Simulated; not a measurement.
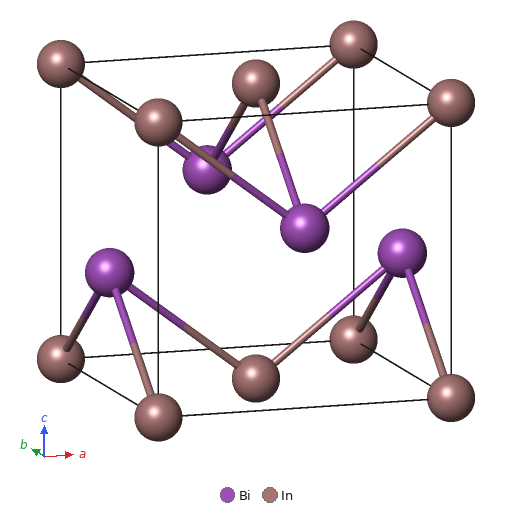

System: InBi, space group P4/nmm (No. 129). The picture shows the conventional cell.

Structure:
```
Bi In
1.0
     4.95890    0.00000    0.00000
     0.00000    4.95890    0.00000
     0.00000    0.00000    4.83960
Bi In
2 2
Direct
  0.50000 0.00000 0.60820
  0.00000 0.50000 0.39180
  0.50000 0.50000 0.00000
  0.00000 0.00000 0.00000
```

Method: all-electron LAPW DFT, no spin polarisation; energies at scaled volumes of the given cell, shape and fractions fixed, counted from the fit's minimum, third-order Birch-Murnaghan fit. Level: PBEsol.

```json
{"setting": "k mesh", "value": "6×6×6"}
{"setting": "occupations", "value": "Fermi–Dirac"}
{"setting": "smearing width", "value": "0.05 eV"}
{"setting": "potentials", "value": "all electron LAPW, scalar relativistic"}
{"setting": "program settings", "value": "basis error eV/atom 0.001"}
```

Describe the result: the energy and pressure against volume. The volume takes the values 27.97, 28.56, 29.16, 29.75, 30.35, 30.94, 31.54 Å³/atom.

A third-order Birch–Murnaghan fit gives V0 = 29.25 Å³/atom, B0 = 50.7 GPa and B′ = 4.9. The energy is 9.79 meV/atom at volume 27.97 Å³/atom and 24.30 meV/atom at 31.54 Å³/atom; the lowest computed point is at volume 29.16 Å³/atom (0.04 meV/atom), in a single well. The pressure falls from 2.55 GPa at volume 27.97 Å³/atom to −3.17 GPa at 31.54 Å³/atom, and changes sign near 29.26 Å³/atom.

```csv
volume (Å³/atom),energy (meV/atom),pressure (GPa)
27.97,9.79,2.55
28.56,2.72,1.29
29.16,0.04,0.17
29.75,1.30,-0.82
30.35,6.01,-1.70
30.94,13.80,-2.48
31.54,24.30,-3.17
```

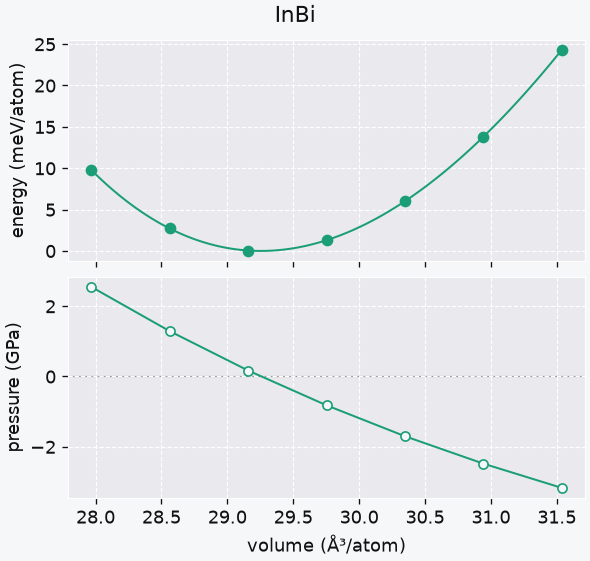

Limits of the calculation: spin-orbit coupling left out, heavy elements; shape and atomic fractions are frozen while scaling, which makes layered, chain and framework solids too stiff.

Time and hardware: the PBEsol equation of state behind this (4 atoms in its input) took 3 min on 2 threads of Arm Neoverse V2. The host was shared, and the program was a development build.
